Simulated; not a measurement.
**WC (septet): PBE, r2SCAN, PBE0, B3LYP, wB97M-V, B2PLYP over vertical spin and charge gaps, def2-TZVPP**

How well do these functionals follow the top wave-function level for WC (septet) over vertical spin and charge gaps?

Program: an electronic-structure code, Gaussian basis. Level of theory: def2-TZVPP, all electrons in the functionals, frozen cores in the correlation of double hybrids and RPA. These are calculated values, not measurements.

Plan: PBE, r2SCAN, PBE0, B3LYP, wB97M-V, B2PLYP, at charge 0, septet; charge 0, quintet; charge 0, nonet; charge 1, sextet; charge 1, octet.

5 further runs of the same task are left out: 5 set aside as unsound or not needed.

## Step 1: The system

The geometry is a PBE0/def2-TZVP stationary point (not a proven minimum). No spin-orbit coupling is included. Elements past krypton take def2 core potentials.

2 atoms, charge 0, spin multiplicity 7.

Atoms are counted from 1 here; the program's logs count them from 0.

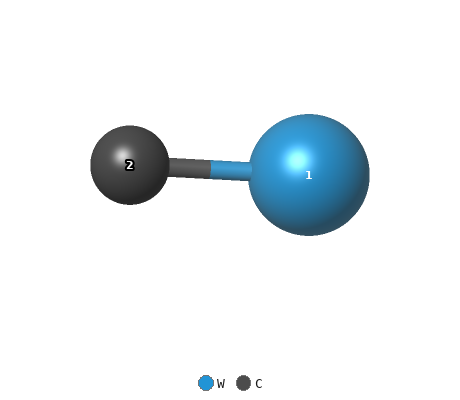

The structure; tungsten blue, carbon dark grey; atoms are numbered from 1 in the order of the file.

No dispersion term is added; wB97M-V holds VV10 nonlocal correlation. B3LYP takes the VWN-RPA correlation.

The geometry shown and the zero of energy belong to the point charge 0, septet. The yardstick, UCCSD(T), and other wave-function levels (R restricted, U unrestricted, valence and pair active spaces) come from earlier runs.

## Step 2: PBE, charge 0, septet

Contents of in.yaml:

```yaml
crystal:
  periodic: [false, false, false]
  atoms:
    - {symbol: W, position_ang: [0.000000, 0.000000, 0.000000]}
    - {symbol: C, position_ang: [0.000000, 0.000000, 1.923200]}
basis:
  gaussian: {orbitals: def2-TZVPP}
magnetization: {spin_polarized: true, initial_magnetization: 6}
hamiltonian: {xc: {name: PBE}}
output: {orbitals: {seedname: orbitals}}
```

On the command line:

```bash
$ dft run in.yaml --threads 1 --pin off --events-out ev --progress --plain --max-ram 2560MiB --backend cpu
```

The program printed, shortened:

```text
Functional definition: PBE
  name "PBE"
  cite "Perdew, Burke & Ernzerhof, Phys. Rev. Lett. 77, 3865 (1996) doi:10.1103/PhysRevLett.77.3865"
  parent pbe
[...]
515 factors; their error is unknown
[...]
mean field -2853.94008887 eV, -104.8803637958 hartree, gradient 1.7e-6 eV, S^2 12.034969; 14 other end points of the search recorded, 0 dependent functions left out
reference -2853.94012393 eV, -104.8803650842 hartree; 13, 7 occupied and 74, 80 virtual orbitals, 515 factors
Total energy: -2853.94012393 eV, -104.8803650842 hartree
```

Wall time 18 s (1 thread of AMD EPYC 7R13, shared host).

From the report: ⟨S²⟩ of the determinant 12.035 (pure septet: 12.00).

## Step 3: PBE, charge 0, quintet

in.yaml, as its differences from that of step 2:

```diff
@@ -7,3 +7,3 @@
   gaussian: {orbitals: def2-TZVPP}
-magnetization: {spin_polarized: true, initial_magnetization: 6}
+magnetization: {spin_polarized: true, initial_magnetization: 4}
 hamiltonian: {xc: {name: PBE}}
```

The command is unchanged.

The program printed, shortened:

```text
Functional definition: PBE
  name "PBE"
  cite "Perdew, Burke & Ernzerhof, Phys. Rev. Lett. 77, 3865 (1996) doi:10.1103/PhysRevLett.77.3865"
  parent pbe
[...]
515 factors; their error is unknown
[...]
mean field -2855.82078677 eV, -104.9494781689 hartree, gradient 8.7e-6 eV, S^2 6.090825; 13 other end points of the search recorded, 0 dependent functions left out
reference -2855.82082246 eV, -104.9494794806 hartree; 12, 8 occupied and 75, 79 virtual orbitals, 515 factors
Total energy: -2855.82082246 eV, -104.9494794806 hartree
```

It took 14 s on 1 thread of AMD EPYC 7R13, shared host.

From the report: ⟨S²⟩ of the determinant 6.091 (pure quintet: 6.00).

From charge 0, septet: -43.4 kcal/mol.

## Step 4: PBE, charge 0, nonet

in.yaml, as its differences from that of step 3:

```diff
@@ -7,3 +7,3 @@
   gaussian: {orbitals: def2-TZVPP}
-magnetization: {spin_polarized: true, initial_magnetization: 4}
+magnetization: {spin_polarized: true, initial_magnetization: 8}
 hamiltonian: {xc: {name: PBE}}
```

The command is unchanged.

The program printed, shortened:

```text
Functional definition: PBE
  name "PBE"
  cite "Perdew, Burke & Ernzerhof, Phys. Rev. Lett. 77, 3865 (1996) doi:10.1103/PhysRevLett.77.3865"
  parent pbe
[...]
515 factors; their error is unknown
[...]
mean field -2852.17329078 eV, -104.8154351636 hartree, gradient 1.2e-5 eV, S^2 20.002220; 3 other end points of the search recorded, 0 dependent functions left out
reference -2852.17332649 eV, -104.8154364760 hartree; 14, 6 occupied and 73, 81 virtual orbitals, 515 factors
Total energy: -2852.17332649 eV, -104.8154364760 hartree
```

Run time: 3 s. Hardware: 1 thread of AMD EPYC 7R13, shared host.

From the report: ⟨S²⟩ of the determinant 20.002 (pure nonet: 20.00).

From charge 0, septet: +40.7 kcal/mol.

## Step 5: PBE, charge 1, sextet

in.yaml, as its differences from that of step 4:

```diff
@@ -7,3 +7,4 @@
   gaussian: {orbitals: def2-TZVPP}
-magnetization: {spin_polarized: true, initial_magnetization: 8}
+total_charge: 1
+magnetization: {spin_polarized: true, initial_magnetization: 5}
 hamiltonian: {xc: {name: PBE}}
```

The command is unchanged.

The program printed, shortened:

```text
Functional definition: PBE
  name "PBE"
  cite "Perdew, Burke & Ernzerhof, Phys. Rev. Lett. 77, 3865 (1996) doi:10.1103/PhysRevLett.77.3865"
  parent pbe
[...]
515 factors; their error is unknown
[...]
mean field -2847.08271713 eV, -104.6283600326 hartree, gradient 9.0e-6 eV, S^2 8.792221; 17 other end points of the search recorded, 0 dependent functions left out
reference -2847.08275722 eV, -104.6283615057 hartree; 12, 7 occupied and 75, 80 virtual orbitals, 515 factors
Total energy: -2847.08275722 eV, -104.6283615057 hartree
```

Wall time 18 s (1 thread of AMD EPYC 7R13, shared host).

From the report: ⟨S²⟩ of the determinant 8.792 (pure sextet: 8.75).

From charge 0, septet: +158.1 kcal/mol.

## Step 6: PBE, charge 1, octet

in.yaml, as its differences from that of step 5:

```diff
@@ -8,3 +8,3 @@
 total_charge: 1
-magnetization: {spin_polarized: true, initial_magnetization: 5}
+magnetization: {spin_polarized: true, initial_magnetization: 7}
 hamiltonian: {xc: {name: PBE}}
```

Same command.

The program printed, shortened:

```text
Functional definition: PBE
  name "PBE"
  cite "Perdew, Burke & Ernzerhof, Phys. Rev. Lett. 77, 3865 (1996) doi:10.1103/PhysRevLett.77.3865"
  parent pbe
[...]
515 factors; their error is unknown
[...]
mean field -2845.18217871 eV, -104.5585165339 hartree, gradient 2.3e-5 eV, S^2 15.751861; 6 other end points of the search recorded, 0 dependent functions left out
reference -2845.18221951 eV, -104.5585180332 hartree; 13, 6 occupied and 74, 81 virtual orbitals, 515 factors
Total energy: -2845.18221951 eV, -104.5585180332 hartree
```

It took 7 s on 1 thread of AMD EPYC 7R13, shared host.

From the report: ⟨S²⟩ of the determinant 15.752 (pure octet: 15.75).

From charge 0, septet: +202.0 kcal/mol.

## Step 7: r2SCAN, charge 0, septet

Contents of in.yaml:

```yaml
crystal:
  periodic: [false, false, false]
  atoms:
    - {symbol: W, position_ang: [0.000000, 0.000000, 0.000000]}
    - {symbol: C, position_ang: [0.000000, 0.000000, 1.923200]}
basis:
  gaussian: {orbitals: def2-TZVPP}
magnetization: {spin_polarized: true, initial_magnetization: 6}
hamiltonian: {xc: {name: r2SCAN}}
output: {forces: true}
```

The command is unchanged.

The program printed, shortened:

```text
Functional definition: r2SCAN
  name "r2SCAN"
  cite "Furness, Kaplan, Ning, Perdew & Sun, J. Phys. Chem. Lett. 11, 8208 (2020) doi:10.1021/acs.jpclett.0c02405"
  cite "Furness, Kaplan, Ning, Perdew & Sun, J. Phys. Chem. Lett. 11, 9248 (2020) doi:10.1021/acs.jpclett.0c03077"
  parent r2scan
[...]
515 factors; their error is unknown
[...]
mean field -2854.95132009 eV, -104.9175258579 hartree, gradient 1.4e-7 eV, S^2 12.094013; 17 other end points of the search recorded, 0 dependent functions left out
[...]
reference -2854.95133351 eV, -104.9175263510 hartree; 13, 7 occupied and 74, 80 virtual orbitals, 515 factors
Total energy: -2854.95133351 eV, -104.9175263510 hartree
Atom 0 at     0.000000     0.000000     0.000000 Å, force     0.000000    -0.000000    -0.224076 eV/Å
Atom 1 at     0.000000     0.000000     1.923200 Å, force    -0.000000     0.000000     0.224076 eV/Å
Dipole moment:     0.000000    -0.000000    -0.500043 e Å
```

It took 36 s on 1 thread of AMD EPYC 7R13, shared host; peak memory 0.25 GiB.

From the report: ⟨S²⟩ of the determinant 12.094 (pure septet: 12.00).

## Step 8: r2SCAN, charge 0, quintet

in.yaml, as its differences from that of step 7:

```diff
@@ -7,4 +7,3 @@
   gaussian: {orbitals: def2-TZVPP}
-magnetization: {spin_polarized: true, initial_magnetization: 6}
+magnetization: {spin_polarized: true, initial_magnetization: 4}
 hamiltonian: {xc: {name: r2SCAN}}
-output: {forces: true}
```

Same command.

The program printed, shortened:

```text
Functional definition: r2SCAN
  name "r2SCAN"
  cite "Furness, Kaplan, Ning, Perdew & Sun, J. Phys. Chem. Lett. 11, 8208 (2020) doi:10.1021/acs.jpclett.0c02405"
  cite "Furness, Kaplan, Ning, Perdew & Sun, J. Phys. Chem. Lett. 11, 9248 (2020) doi:10.1021/acs.jpclett.0c03077"
  parent r2scan
[...]
515 factors; their error is unknown
[...]
mean field -2856.48859691 eV, -104.9740197388 hartree, gradient 5.1e-6 eV, S^2 6.315583; 9 other end points of the search recorded, 0 dependent functions left out
reference -2856.48861142 eV, -104.9740202720 hartree; 12, 8 occupied and 75, 79 virtual orbitals, 515 factors
Total energy: -2856.48861142 eV, -104.9740202720 hartree
```

Wall time 25 s (1 thread of AMD EPYC 7R13, shared host).

From the report: ⟨S²⟩ of the determinant 6.316 (pure quintet: 6.00).

From charge 0, septet: -35.5 kcal/mol.

## Step 9: r2SCAN, charge 0, nonet

in.yaml, as its differences from that of step 8:

```diff
@@ -7,3 +7,4 @@
   gaussian: {orbitals: def2-TZVPP}
-magnetization: {spin_polarized: true, initial_magnetization: 4}
+magnetization: {spin_polarized: true, initial_magnetization: 8}
 hamiltonian: {xc: {name: r2SCAN}}
+output: {forces: true}
```

Same command.

The program printed, shortened:

```text
Functional definition: r2SCAN
  name "r2SCAN"
  cite "Furness, Kaplan, Ning, Perdew & Sun, J. Phys. Chem. Lett. 11, 8208 (2020) doi:10.1021/acs.jpclett.0c02405"
  cite "Furness, Kaplan, Ning, Perdew & Sun, J. Phys. Chem. Lett. 11, 9248 (2020) doi:10.1021/acs.jpclett.0c03077"
  parent r2scan
[...]
515 factors; their error is unknown
[...]
mean field -2853.59839478 eV, -104.8678067698 hartree, gradient 3.3e-5 eV, S^2 20.004772; 4 other end points of the search recorded, 0 dependent functions left out
[...]
reference -2853.59840818 eV, -104.8678072623 hartree; 14, 6 occupied and 73, 81 virtual orbitals, 515 factors
Total energy: -2853.59840818 eV, -104.8678072623 hartree
Atom 0 at     0.000000     0.000000     0.000000 Å, force    -0.000000    -0.000000    -6.350567 eV/Å
Atom 1 at     0.000000     0.000000     1.923200 Å, force     0.000000     0.000000     6.350567 eV/Å
Dipole moment:     0.000000    -0.000000    -0.168988 e Å
```

It took 7.5 s on 1 thread of AMD EPYC 7R13, shared host.

From the report: ⟨S²⟩ of the determinant 20.005 (pure nonet: 20.00).

From charge 0, septet: +31.2 kcal/mol.

## Step 10: r2SCAN, charge 1, sextet

in.yaml, as its differences from that of step 9:

```diff
@@ -7,3 +7,4 @@
   gaussian: {orbitals: def2-TZVPP}
-magnetization: {spin_polarized: true, initial_magnetization: 8}
+total_charge: 1
+magnetization: {spin_polarized: true, initial_magnetization: 5}
 hamiltonian: {xc: {name: r2SCAN}}
```

Launched as before.

The program printed, shortened:

```text
Functional definition: r2SCAN
  name "r2SCAN"
  cite "Furness, Kaplan, Ning, Perdew & Sun, J. Phys. Chem. Lett. 11, 8208 (2020) doi:10.1021/acs.jpclett.0c02405"
  cite "Furness, Kaplan, Ning, Perdew & Sun, J. Phys. Chem. Lett. 11, 9248 (2020) doi:10.1021/acs.jpclett.0c03077"
  parent r2scan
[...]
515 factors; their error is unknown
[...]
mean field -2847.94725428 eV, -104.6601311869 hartree, gradient 5.0e-6 eV, S^2 8.868887; 11 other end points of the search recorded, 0 dependent functions left out
[...]
reference -2847.94726892 eV, -104.6601317249 hartree; 12, 7 occupied and 75, 80 virtual orbitals, 515 factors
Total energy: -2847.94726892 eV, -104.6601317249 hartree
Atom 0 at     0.000000     0.000000     0.000000 Å, force    -0.000000    -0.000000     1.514675 eV/Å
Atom 1 at     0.000000     0.000000     1.923200 Å, force     0.000000     0.000000    -1.514675 eV/Å
Dipole moment:     0.000000    -0.069348    -0.258788 e Å
```

It took 29 s on 1 thread of AMD EPYC 7R13, shared host.

From the report: ⟨S²⟩ of the determinant 8.869 (pure sextet: 8.75).

From charge 0, septet: +161.5 kcal/mol.

## Step 11: r2SCAN, charge 1, octet

in.yaml, as its differences from that of step 10:

```diff
@@ -8,3 +8,3 @@
 total_charge: 1
-magnetization: {spin_polarized: true, initial_magnetization: 5}
+magnetization: {spin_polarized: true, initial_magnetization: 7}
 hamiltonian: {xc: {name: r2SCAN}}
```

The command is unchanged.

The program printed, shortened:

```text
Functional definition: r2SCAN
  name "r2SCAN"
  cite "Furness, Kaplan, Ning, Perdew & Sun, J. Phys. Chem. Lett. 11, 8208 (2020) doi:10.1021/acs.jpclett.0c02405"
  cite "Furness, Kaplan, Ning, Perdew & Sun, J. Phys. Chem. Lett. 11, 9248 (2020) doi:10.1021/acs.jpclett.0c03077"
  parent r2scan
[...]
515 factors; their error is unknown
[...]
mean field -2846.50676264 eV, -104.6071940955 hartree, gradient 5.9e-5 eV, S^2 15.754096; 2 other end points of the search recorded, 0 dependent functions left out
[...]
reference -2846.50677688 eV, -104.6071946186 hartree; 13, 6 occupied and 74, 81 virtual orbitals, 515 factors
Total energy: -2846.50677688 eV, -104.6071946186 hartree
Atom 0 at     0.000000     0.000000     0.000000 Å, force    -0.000000    -0.000000    -4.386328 eV/Å
Atom 1 at     0.000000     0.000000     1.923200 Å, force     0.000000     0.000000     4.386328 eV/Å
Dipole moment:     0.000000    -0.000000    -0.045546 e Å
```

Run time: 6.5 s. Hardware: 1 thread of AMD EPYC 7R13, shared host.

From the report: ⟨S²⟩ of the determinant 15.754 (pure octet: 15.75).

From charge 0, septet: +194.7 kcal/mol.

## Step 12: PBE0, charge 0, septet

Contents of in.yaml:

```yaml
crystal:
  periodic: [false, false, false]
  atoms:
    - {symbol: W, position_ang: [0.000000, 0.000000, 0.000000]}
    - {symbol: C, position_ang: [0.000000, 0.000000, 1.923200]}
basis:
  gaussian: {orbitals: def2-TZVPP}
magnetization: {spin_polarized: true, initial_magnetization: 6}
hamiltonian: {xc: {name: PBE0}}
output: {forces: true, orbitals: {seedname: orbitals}}
```

The command is unchanged.

The program printed, shortened:

```text
Functional definition: PBE0
  name "PBE0"
  cite "Adamo & Barone, J. Chem. Phys. 110, 6158 (1999) doi:10.1063/1.478522"
  cite "Perdew, Burke & Ernzerhof, Phys. Rev. Lett. 77, 3865 (1996) doi:10.1103/PhysRevLett.77.3865"
  parent pbe
[...]
580 factors; their error is unknown
[...]
mean field -2852.74686313 eV, -104.8365135587 hartree, gradient 2.3e-6 eV, S^2 12.079391; 5 other end points of the search recorded, 0 dependent functions left out
[...]
reference -2852.74688940 eV, -104.8365145240 hartree; 13, 7 occupied and 74, 80 virtual orbitals, 580 factors
Total energy: -2852.74688940 eV, -104.8365145240 hartree
Atom 0 at     0.000000     0.000000     0.000000 Å, force    -0.000000    -0.000000     0.075561 eV/Å
Atom 1 at     0.000000     0.000000     1.923200 Å, force     0.000000     0.000000    -0.075561 eV/Å
Dipole moment:     0.000000    -0.000000    -0.536443 e Å
```

It took 8.5 s on 1 thread of AMD EPYC 7R13, shared host.

From the report: ⟨S²⟩ of the determinant 12.079 (pure septet: 12.00).

## Step 13: PBE0, charge 0, quintet

Contents of in.yaml:

```yaml
crystal:
  periodic: [false, false, false]
  atoms:
    - {symbol: W, position_ang: [0.000000, 0.000000, 0.000000]}
    - {symbol: C, position_ang: [0.000000, 0.000000, 1.923200]}
basis:
  gaussian: {orbitals: def2-TZVPP}
magnetization: {spin_polarized: true, initial_magnetization: 4}
hamiltonian: {xc: {name: PBE0}}
output: {orbitals: {seedname: orbitals}}
```

The command is unchanged.

The program printed, shortened:

```text
Functional definition: PBE0
  name "PBE0"
  cite "Adamo & Barone, J. Chem. Phys. 110, 6158 (1999) doi:10.1063/1.478522"
  cite "Perdew, Burke & Ernzerhof, Phys. Rev. Lett. 77, 3865 (1996) doi:10.1103/PhysRevLett.77.3865"
  parent pbe
[...]
580 factors; their error is unknown
[...]
mean field -2854.28506598 eV, -104.8930414708 hartree, gradient 5.1e-6 eV, S^2 6.270960; 4 other end points of the search recorded, 0 dependent functions left out
reference -2854.28509301 eV, -104.8930424641 hartree; 12, 8 occupied and 75, 79 virtual orbitals, 580 factors
Total energy: -2854.28509301 eV, -104.8930424641 hartree
```

It took 8 s on 1 thread of AMD EPYC 7R13, shared host.

From the report: ⟨S²⟩ of the determinant 6.271 (pure quintet: 6.00).

From charge 0, septet: -35.5 kcal/mol.

## Step 14: PBE0, charge 0, nonet

Contents of in.yaml:

```yaml
crystal:
  periodic: [false, false, false]
  atoms:
    - {symbol: W, position_ang: [0.000000, 0.000000, 0.000000]}
    - {symbol: C, position_ang: [0.000000, 0.000000, 1.923200]}
basis:
  gaussian: {orbitals: def2-TZVPP}
magnetization: {spin_polarized: true, initial_magnetization: 8}
hamiltonian: {xc: {name: PBE0}}
output: {forces: true, orbitals: {seedname: orbitals}}
```

Launched as before.

The program printed, shortened:

```text
Functional definition: PBE0
  name "PBE0"
  cite "Adamo & Barone, J. Chem. Phys. 110, 6158 (1999) doi:10.1063/1.478522"
  cite "Perdew, Burke & Ernzerhof, Phys. Rev. Lett. 77, 3865 (1996) doi:10.1103/PhysRevLett.77.3865"
  parent pbe
[...]
580 factors; their error is unknown
[...]
mean field -2851.38405941 eV, -104.7864314458 hartree, gradient 1.2e-5 eV, S^2 20.003076; 1 other end points of the search recorded, 0 dependent functions left out
[...]
reference -2851.38408636 eV, -104.7864324362 hartree; 14, 6 occupied and 73, 81 virtual orbitals, 580 factors
Total energy: -2851.38408636 eV, -104.7864324362 hartree
Atom 0 at     0.000000     0.000000     0.000000 Å, force    -0.000000     0.000000    -6.177428 eV/Å
Atom 1 at     0.000000     0.000000     1.923200 Å, force     0.000000    -0.000000     6.177428 eV/Å
Dipole moment:     0.000000    -0.000000    -0.227023 e Å
```

Wall time 2 s (1 thread of AMD EPYC 7R13, shared host).

From the report: ⟨S²⟩ of the determinant 20.003 (pure nonet: 20.00).

From charge 0, septet: +31.4 kcal/mol.

## Step 15: PBE0, charge 1, sextet

in.yaml, as its differences from that of step 14:

```diff
@@ -7,3 +7,4 @@
   gaussian: {orbitals: def2-TZVPP}
-magnetization: {spin_polarized: true, initial_magnetization: 8}
+total_charge: 1
+magnetization: {spin_polarized: true, initial_magnetization: 5}
 hamiltonian: {xc: {name: PBE0}}
```

Launched as before.

The program printed, shortened:

```text
Functional definition: PBE0
  name "PBE0"
  cite "Adamo & Barone, J. Chem. Phys. 110, 6158 (1999) doi:10.1063/1.478522"
  cite "Perdew, Burke & Ernzerhof, Phys. Rev. Lett. 77, 3865 (1996) doi:10.1103/PhysRevLett.77.3865"
  parent pbe
[...]
580 factors; their error is unknown
[...]
mean field -2845.79041285 eV, -104.5808687261 hartree, gradient 5.5e-6 eV, S^2 8.861452; 4 other end points of the search recorded, 0 dependent functions left out
[...]
reference -2845.79044284 eV, -104.5808698284 hartree; 12, 7 occupied and 75, 80 virtual orbitals, 580 factors
Total energy: -2845.79044284 eV, -104.5808698284 hartree
Atom 0 at     0.000000     0.000000     0.000000 Å, force    -0.000000    -0.000000     1.313875 eV/Å
Atom 1 at     0.000000     0.000000     1.923200 Å, force     0.000000     0.000000    -1.313875 eV/Å
Dipole moment:     0.000000    -0.090138    -0.306817 e Å
```

Run time: 8 s. Hardware: 1 thread of AMD EPYC 7R13, shared host.

From the report: ⟨S²⟩ of the determinant 8.861 (pure sextet: 8.75).

From charge 0, septet: +160.4 kcal/mol.

## Step 16: PBE0, charge 1, octet

in.yaml, as its differences from that of step 15:

```diff
@@ -8,3 +8,3 @@
 total_charge: 1
-magnetization: {spin_polarized: true, initial_magnetization: 5}
+magnetization: {spin_polarized: true, initial_magnetization: 7}
 hamiltonian: {xc: {name: PBE0}}
```

The command is unchanged.

The program printed, shortened:

```text
Functional definition: PBE0
  name "PBE0"
  cite "Adamo & Barone, J. Chem. Phys. 110, 6158 (1999) doi:10.1063/1.478522"
  cite "Perdew, Burke & Ernzerhof, Phys. Rev. Lett. 77, 3865 (1996) doi:10.1103/PhysRevLett.77.3865"
  parent pbe
[...]
580 factors; their error is unknown
[...]
mean field -2844.32633779 eV, -104.5270649602 hartree, gradient 5.6e-5 eV, S^2 15.752778; 0 other end points of the search recorded, 0 dependent functions left out
[...]
reference -2844.32636848 eV, -104.5270660882 hartree; 13, 6 occupied and 74, 81 virtual orbitals, 580 factors
Total energy: -2844.32636848 eV, -104.5270660882 hartree
Atom 0 at     0.000000     0.000000     0.000000 Å, force     0.000000     0.000000    -4.140255 eV/Å
Atom 1 at     0.000000     0.000000     1.923200 Å, force    -0.000000    -0.000000     4.140255 eV/Å
Dipole moment:     0.000000    -0.000000    -0.089537 e Å
```

It took 2.1 s on 1 thread of AMD EPYC 7R13, shared host.

From the report: ⟨S²⟩ of the determinant 15.753 (pure octet: 15.75).

From charge 0, septet: +194.2 kcal/mol.

## Step 17: B3LYP, charge 0, septet

Contents of in.yaml:

```yaml
crystal:
  periodic: [false, false, false]
  atoms:
    - {symbol: W, position_ang: [0.000000, 0.000000, 0.000000]}
    - {symbol: C, position_ang: [0.000000, 0.000000, 1.923200]}
basis:
  gaussian: {orbitals: def2-TZVPP}
magnetization: {spin_polarized: true, initial_magnetization: 6}
hamiltonian: {xc: {name: B3LYP}}
```

The command is unchanged.

The program printed, shortened:

```text
Functional definition: B3LYP
  name "B3LYP"
  cite "Stephens, Devlin, Chabalowski & Frisch, J. Phys. Chem. 98, 11623 (1994) doi:10.1021/j100096a001"
  cite "Becke, Phys. Rev. A 38, 3098 (1988) doi:10.1103/PhysRevA.38.3098"
  cite "Lee, Yang & Parr, Phys. Rev. B 37, 785 (1988) doi:10.1103/PhysRevB.37.785"
  cite "Vosko, Wilk & Nusair, Can. J. Phys. 58, 1200 (1980) doi:10.1139/p80-159"
[...]
560 factors; their error is unknown
[...]
mean field -2854.70577406 eV, -104.9085022075 hartree, gradient 5.3e-6 eV, S^2 12.034638; 5 other end points of the search recorded, 0 dependent functions left out
reference -2854.70595491 eV, -104.9085088538 hartree; 13, 7 occupied and 74, 80 virtual orbitals, 560 factors
Total energy: -2854.70595491 eV, -104.9085088538 hartree
```

Wall time 9 s (1 thread of AMD EPYC 7R13, shared host).

From the report: ⟨S²⟩ of the determinant 12.035 (pure septet: 12.00).

(Part 1 of 3 ends here.)
